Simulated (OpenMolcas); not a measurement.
**Os⁵⁺ among point charges: CASSCF and CASPT2 levels and susceptibility**

How does a field of 3 point charges split the states of Os⁵⁺, and what χT follows?

The numbers are computed with OpenMolcas 26.06 (state-averaged CASSCF and CASPT2, spin-orbit coupling by RASSI with atomic mean-field integrals), except any that are marked as measured or tabulated.

## Step 1: The atom as given

| Property | Result |
| --- | --- |
| Species | Os⁵⁺ (osmium, Z = 76, 71 electrons) |
| Basis | ANO-RCC-VDZP [7s6p4d2f1g], 68 functions |
| Scalar Hamiltonian | DKH2, point nucleus |
| Inactive shells | 1s 2s 2p 3s 3p 3d 4s 4p 4d 4f 5s 5p |
| Active space | 3 electrons in 5 orbitals (5d) |
| Some configurations of this space | 5d³ |
| Orbitals | optimised for each spin and parity, averaged over all roots |

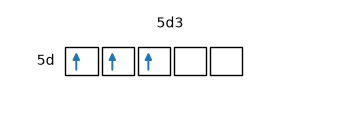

Occupation of the outer shells (arrows by Hund's rule).

The ion sits among 3 point charges of -1.2 e arranged as a planar triangle (D3h), 1.82 Å from the ion.

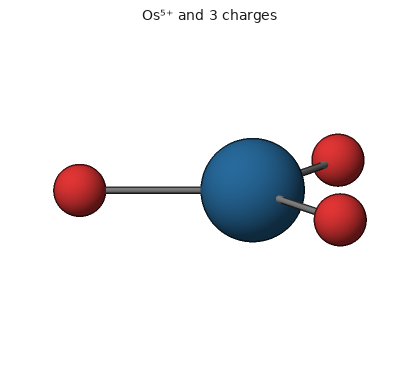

The ion and the point charges (red).

The work runs as a chain of OpenMolcas steps in one folder; each step below is one input file. Labels, J, g values, rates, χT and fits are worked out afterwards by a script from the matrices that RASSI stores.

## Step 2: GATEWAY and SEWARD: basis and integrals

The input, a.inp:

```
&GATEWAY
Coord
1

Os 0.0 0.0 0.0
Basis=ANO-RCC-VDZP
Group=NoSym
NoMove
AngMom=0.0 0.0 0.0
AMFI
XField
3 Angstrom 0
1.820000 0.000000 0.000000 -1.200000
-0.910000 1.576166 0.000000 -1.200000
-0.910000 -1.576166 0.000000 -1.200000
&SEWARD
```

On the command line:

```bash
> OMP_NUM_THREADS=1 MOLCAS_MEM=1689 MOLCAS_PROJECT=a pymolcas a.inp > a.log
```

Output:

```text
Basis set label: OS.ANO-RCC...7S6P4D2F1G.

      Electronic valence basis set:
      ------------------
      Associated Effective Charge  76.000000 au
      Associated Actual Charge     76.000000 au
      Nuclear Model: Point charge

      Shell  nPrim  nBasis  Cartesian Spherical Contaminant
         s      24       7        X
         p      21       6        X
         d      15       4                 X
         f      11       2                 X
         g       4       1                 X
                  Relativistic Douglas-Kroll-Hess integrals:
                    - DKH order of Hamiltonian: 2
                    - DKH order of Properties : 0
                  Atomic mean-field integrals
```

## Step 3: CASSCF: quartets, 10 roots

The input, a.inp:

```
&RASSCF
FileOrb=start.orb
Symmetry=1
Spin=4
nActEl=3 0 0
Inactive=34
Ras2=5
CIRoot=10 10 1
SDav=10
CIMx=300
Iter=120 100
PrWF=0.3
OrbListing=Nothing
MaxOrb=0
>>> COPY $Project.JobIph JOB001
```

On the command line:

```bash
> OMP_NUM_THREADS=1 MOLCAS_MEM=1689 MOLCAS_PROJECT=a pymolcas a.inp > a.log
```

start.orb holds the contracted functions of the basis, ordered by shell, or the orbitals of the step before.

Output, cut to the lines that bear on the results:

```text
[...]
      Number of active orbitals                  5
[...]
      Spin quantum number                      1.5
[...]
      Active orbitals                            5
[...]
      Number of CSFs                            10
      Number of root(s) required                10
[...]
      Convergence after  9 iterations
[...]
      Natural orbitals and occupation numbers for root  1
      sym 1:   0.103201   0.896799   1.000000   0.896799   0.103201
      Natural orbitals and occupation numbers for root  2
      sym 1:   0.500000   0.500000   1.000000   0.500000   0.500000
      Natural orbitals and occupation numbers for root  3
      sym 1:   0.500000   0.500000   1.000000   0.500000   0.500000
::    RASSCF root number  1 Total energy: -17237.52032690
::    RASSCF root number  2 Total energy: -17237.51085556
::    RASSCF root number  3 Total energy: -17237.51082125
[...]
::    RASSCF root number  7 Total energy: -17237.49721657
::    RASSCF root number  8 Total energy: -17237.43940423
::    RASSCF root number  9 Total energy: -17237.40512675
::    RASSCF root number 10 Total energy: -17237.40512675
```

## Step 4: CASSCF: doublets, 40 roots

The input, a.inp:

```
&RASSCF
FileOrb=start.orb
Symmetry=1
Spin=2
nActEl=3 0 0
Inactive=34
Ras2=5
CIRoot=40 40 1
SDav=40
CIMx=300
Iter=120 100
PrWF=0.3
OrbListing=Nothing
MaxOrb=0
>>> COPY $Project.JobIph JOB002
```

Output, cut to the lines that bear on the results:

```text
[...]
      Number of active orbitals                  5
[...]
      Spin quantum number                      0.5
[...]
      Active orbitals                            5
[...]
      Number of CSFs                            40
      Number of root(s) required                40
[...]
      Convergence after  7 iterations
[...]
      Natural orbitals and occupation numbers for root  1
      sym 1:   0.123158   0.963151   0.065909   1.782531   0.065252
      Natural orbitals and occupation numbers for root  2
      sym 1:   0.066126   1.782531   0.123155   0.963151   0.065038
      Natural orbitals and occupation numbers for root  3
      sym 1:   0.070981   0.970298   0.917443   0.970298   0.070981
::    RASSCF root number  1 Total energy: -17237.45704836
::    RASSCF root number  2 Total energy: -17237.45704836
::    RASSCF root number  3 Total energy: -17237.45675347
[...]
::    RASSCF root number 27 Total energy: -17237.36510133
::    RASSCF root number 28 Total energy: -17237.36510133
::    RASSCF root number 29 Total energy: -17237.34760370
::    RASSCF root number 30 Total energy: -17237.34760370
```

## Step 5: RASSI: spin-orbit coupling between the states

The input, a.inp:

```
&RASSI
NrOfJobIphs=2 10 40
1 2 3 4 5 6 7 8 9 10
1 2 3 4 5 6 7 8 9 10 11 12 13 14 15 16 17 18 19 20 21 22 23 24 25 26 27
28 29 30 31 32 33 34 35 36 37 38 39 40
IphNames
JOB001
JOB002
EJob
SpinOrbit
DIPRint=1.0
SOCoupling=1000.0
Subsets=2
Property=9
'ANGMOM' 1 'ANGMOM' 2 'ANGMOM' 3 'MLTPL  1' 1 'MLTPL  1' 2 'MLTPL  1' 3
'AMFI' 1 'AMFI' 2 'AMFI' 3
SOProperty=3
'ANGMOM' 1 'ANGMOM' 2 'ANGMOM' 3
```

Output:

```text
SPIN-FREE ENERGIES:
  (Shifted by EMIN (a.u.) =     -17237.5203268968)

 SF State       Relative EMIN(au)   Rel lowest level(eV)    D:o, cm**(-1)      L_eff

     1             0.0000000000        0.0000000000              0.0000         2.2
     2             0.0094713417        0.2577283385           2078.7192         3.0
     3             0.0095056447        0.2586617706           2086.2479         3.0
     4             0.0170983335        0.4652693578           3752.6504         3.0
     5             0.0170983412        0.4652695663           3752.6521         3.0
     6             0.0231103256        0.6288639958           5072.1302         2.8
     7             0.0231103270        0.6288640352           5072.1305         2.8
    11             0.0632785338        1.7218966243          13888.0329         4.1
    12             0.0632785346        1.7218966452          13888.0330         4.1
    13             0.0635734257        1.7299210428          13952.7542         4.7
    14             0.0710574393        1.9335714254          15595.3053         3.7
    15             0.0710574393        1.9335714254          15595.3053         3.7
    16             0.0719621430        1.9581896687          15793.8648         3.9
    17             0.0723018147        1.9674326050          15868.4141         4.0
    18             0.0723018157        1.9674326320          15868.4143         4.0
     8             0.0809226675        2.2020179602          17760.4726         2.2
    19             0.0816954318        2.2230459491          17930.0748         4.3
    20             0.0816954368        2.2230460845          17930.0759         4.3
    21             0.0832431296        2.2651609523          18269.7552         4.1
    22             0.0832745739        2.2660165962          18276.6564         4.1
    23             0.0892110724        2.4275569472          19579.5672         4.2
    24             0.0892110724        2.4275569472          19579.5672         4.2
    25             0.0903082863        2.4574136599          19820.3778         2.4
    26             0.0903082869        2.4574136749          19820.3780         2.4
    27             0.1037402801        2.8229168303          22768.3597         3.3
    28             0.1037402833        2.8229169191          22768.3604         3.3
    29             0.1071362425        2.9153256749          23513.6873         4.7
    30             0.1072083215        2.9172870454          23529.5068         4.8
    31             0.1113612821        3.0302948613          24440.9763         1.4
     9             0.1152001442        3.1347556182          25283.5092         1.3
    10             0.1152001467        3.1347556863          25283.5097         1.3
    32             0.1272395117        3.4623634976          27925.8449         2.5
    33             0.1272395128        3.4623635280          27925.8452         2.5
    34             0.1294721575        3.5231168857          28415.8540         2.0
    35             0.1401878371        3.8147053815          30767.6739         4.8
    36             0.1401878371        3.8147053815          30767.6739         4.8
    37             0.1552255622        4.2239027293          34068.0731         5.0
    38             0.1552255622        4.2239027293          34068.0731         5.0
    39             0.1727231943        4.7000375526          37908.3594         3.0
    40             0.1727231983        4.7000376639          37908.3603         3.0
Eigenvalues of complex Hamiltonian:
   -----------------------------------
  (Shifted by EMIN (a.u.) =     -17237.5203268968)

 SO State       Relative EMIN(au)   Rel lowest level(eV)    D:o, cm**(-1)     J-value

     1            -0.0570299147        0.0000000000              0.0000         0.9
     2            -0.0570299147        0.0000000000              0.0000         0.9
     3            -0.0431993360        0.3763492194           3035.4612         1.4
     4            -0.0431993360        0.3763492194           3035.4612         1.4
     5            -0.0263574145        0.8346412502           6731.8357         1.9
     6            -0.0263574145        0.8346412502           6731.8357         1.9
     7            -0.0218707515        0.9567295693           7716.5444         1.2
     8            -0.0218707515        0.9567295693           7716.5444         1.2
     9            -0.0163582660        1.1067319439           8926.3951         2.4
    10            -0.0163582660        1.1067319439           8926.3951         2.4
    11            -0.0019356594        1.4991910602          12091.7914         2.7
    12            -0.0019356594        1.4991910602          12091.7914         2.7
    13             0.0014954255        1.5925556387          12844.8275         3.0
    14             0.0014954255        1.5925556387          12844.8275         3.0
    15             0.0049466863        1.6864692293          13602.2917         1.6
    16             0.0049466863        1.6864692293          13602.2917         1.6
    17             0.0084924464        1.7829542750          14380.4960         2.7
    18             0.0084924464        1.7829542750          14380.4960         2.7
    19             0.0128917098        1.9026643315          15346.0228         3.9
    20             0.0128917098        1.9026643315          15346.0228         3.9
    21             0.0182718717        2.0490659943          16526.8318         4.0
    22             0.0182718717        2.0490659943          16526.8318         4.0
    23             0.0262411482        2.2659210553          18275.8858         3.6
    24             0.0262411482        2.2659210553          18275.8858         3.6
    25             0.0271867148        2.2916512355          18483.4137         1.7
    26             0.0271867148        2.2916512355          18483.4137         1.7
    27             0.0282307885        2.3200619263          18712.5614         3.0
    28             0.0282307885        2.3200619263          18712.5614         3.0
    29             0.0380251680        2.5865805715          20862.1792         3.4
    30             0.0380251680        2.5865805715          20862.1792         3.4
    31             0.0435404590        2.7366592841          22072.6457         1.9
    32             0.0435404590        2.7366592841          22072.6457         1.9
    33             0.0507750352        2.9335221315          23660.4516         3.3
    34             0.0507750352        2.9335221315          23660.4516         3.3
    35             0.0553718110        3.0586067742          24669.3273         3.3
    36             0.0553718110        3.0586067742          24669.3273         3.3
    37             0.0581155702        3.1332682638          25271.5128         2.9
    38             0.0581155702        3.1332682638          25271.5128         2.9
    39             0.0587963943        3.1517944309          25420.9365         3.6
    40             0.0587963943        3.1517944309          25420.9365         3.6
    41             0.0618797394        3.2356965272          26097.6525         3.4
Weights of the five most important spin-orbit-free states for each spin-orbit state.

 SO State  Total energy (au)           Spin-free states, spin, and weights
 -------------------------------------------------------------------------------------------------------
    1        -0.057030       2 1.5  0.2393    3 1.5  0.2391    4 1.5  0.0830    5 1.5  0.0830    1 1.5  0.0713
    2        -0.057030       2 1.5  0.2393    3 1.5  0.2391    4 1.5  0.0830    5 1.5  0.0830    1 1.5  0.0713
    3        -0.043199       1 1.5  0.2425    6 1.5  0.1609    7 1.5  0.1609    4 1.5  0.1455    5 1.5  0.1455
    4        -0.043199       1 1.5  0.2425    6 1.5  0.1609    7 1.5  0.1609    4 1.5  0.1455    5 1.5  0.1455
    5        -0.026357       1 1.5  0.4696    2 1.5  0.1514    3 1.5  0.1512    7 1.5  0.0591    6 1.5  0.0591
    6        -0.026357       1 1.5  0.4696    2 1.5  0.1514    3 1.5  0.1512    7 1.5  0.0591    6 1.5  0.0591
    7        -0.021871       2 1.5  0.3290    3 1.5  0.3282    4 1.5  0.1163    5 1.5  0.1163    6 1.5  0.0241
    8        -0.021871       2 1.5  0.3290    3 1.5  0.3282    4 1.5  0.1163    5 1.5  0.1163    6 1.5  0.0241
    9        -0.016358       1 1.5  0.2804    4 1.5  0.2297    5 1.5  0.2297    7 1.5  0.1037    6 1.5  0.1037
   10        -0.016358       1 1.5  0.2804    4 1.5  0.2297    5 1.5  0.2297    7 1.5  0.1037    6 1.5  0.1037
   11        -0.001936       4 1.5  0.2487    5 1.5  0.2487    1 1.5  0.1839    6 1.5  0.0504    7 1.5  0.0504
   12        -0.001936       4 1.5  0.2487    5 1.5  0.2487    1 1.5  0.1839    6 1.5  0.0504    7 1.5  0.0504
```

These steps: 10 s of run time, 1 thread, shared host.

Spin-free states, with their symmetry labels:

```
state  degeneracy  E (cm-1)  free-ion L (%)
  4A2           1         0          F (51)
  4A1           1      2079         F (100)
  4A2           1      2086         F (100)
   4E           2      3753         F (100)
   4E           2      5072          F (89)
   2E           2     13888          H (47)
  2A2           1     13953          H (87)
   2E           2     15595          H (31)
  2A1           1     15794          G (93)
   2E           2     15868          G (42)
  4A2           1     17760          P (51)
   2E           2     17930          G (66)
  2A2           1     18270          G (84)
  2A1           1     18277          G (84)
   2E           2     19580          G (81)
   2E           2     19820          P (52)
   2E           2     22768          D (60)
  2A1           1     23514          H (82)
  2A2           1     23530          H (82)
  2A2           1     24441          P (91)
   4E           2     25284          P (89)
   2E           2     27926          D (57)
  2A1           1     28416          D (99)
   2E           2     30768          H (81)
```

With spin-orbit coupling:

```csv
E (cm-1),Degeneracy,Label,2S+1,g
0.0,2,E3/2,4,0.00 0.00 1.61
3035,2,E1/2,4,0.41 0.62 0.62
6732,2,E3/2,4,0.00 0.00 3.71
7717,2,E1/2,4,0.00 0.00 4.76
8926,2,E1/2,4,0.49 3.06 3.06
12092,2,E3/2,4,0.00 0.00 2.92
12845,2,E1/2,4,1.33 1.33 2.63
13602,2,E1/2,4,0.01 0.01 8.11
14380,2,E1/2,4,0.01 0.01 5.82
15346,2,E1/2,4,0.34 2.34 2.34
16527,2,E3/2,2,0.00 0.00 3.35
18276,2,E1/2,4,0.03 0.03 6.64
18483,2,E3/2,4,0.00 0.00 11.56
18713,2,E1/2,4,0.03 0.03 9.13
20862,2,E1/2,2,1.22 3.13 3.13
22073,2,E3/2,2,0.00 0.00 4.12
23660,2,E3/2,2,0.00 0.00 3.73
24669,2,E1/2,2,0.02 0.02 0.83
25272,2,E1/2,2,1.24 2.97 2.97
25421,2,E3/2,2,0.00 0.00 2.87
26098,2,E1/2,2,0.01 0.01 5.00
26409,2,E1/2,2,0.21 0.21 2.05
27818,2,E1/2,2,0.01 0.01 6.56
29307,2,E1/2,2,0.01 0.01 5.43
```

The table of states holds 24 of 33 computed; the rest, higher up, is left out. Labels of spin-orbit levels are those of the rotation subgroup (D3 for D3h). Principal g values are given for doublets only; a zero marks a field direction without first-order Zeeman splitting.

Powder χT (cm³ K/mol): 0.08 at 2 K, 0.08 at 5 K, 0.08 at 10 K, 0.08 at 20 K, 0.09 at 50 K, 0.09 at 100 K, 0.09 at 150 K, 0.10 at 200 K, 0.10 at 250 K, 0.10 at 300 K.

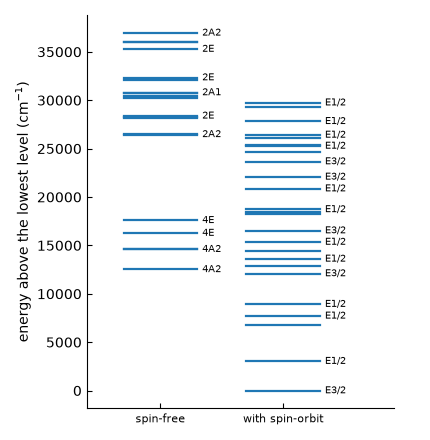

The states in the field without (left) and with (right) spin-orbit coupling.

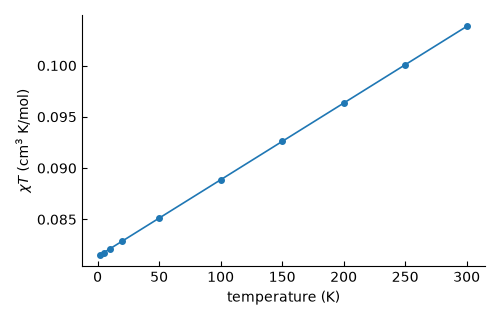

χT against temperature.

Orbitals of the lowest block (energies include the constant potential of the surroundings):

```
shell     space  energy (hartree)  mean occupation  ⟨r²⟩ (bohr²)
   1s  inactive        -2725.0169            2.000      0.000402
   2s  inactive         -481.3019            2.000       0.00656
   2p  inactive         -421.1281            6.000       0.00546
   3s  inactive         -115.3465            2.000        0.0428
   3p  inactive          -97.2484            6.000        0.0435
   3d  inactive          -76.0951           10.000        0.0364
   4s  inactive          -26.5860            2.000         0.211
   4p  inactive          -20.5108            6.000         0.239
   4d  inactive          -12.6342           10.000         0.277
   4f  inactive           -3.8694           14.000         0.368
   5s  inactive           -5.1712            2.000          1.15
   5p  inactive           -3.4498            6.000          1.47
   5d      RAS2                              3.000          2.54
```

[end of part 1 of 2]

Timing: of two timed runs behind this, the shorter needed 10 s of wall time and the longer 12 s, on one thread (processor not recorded).
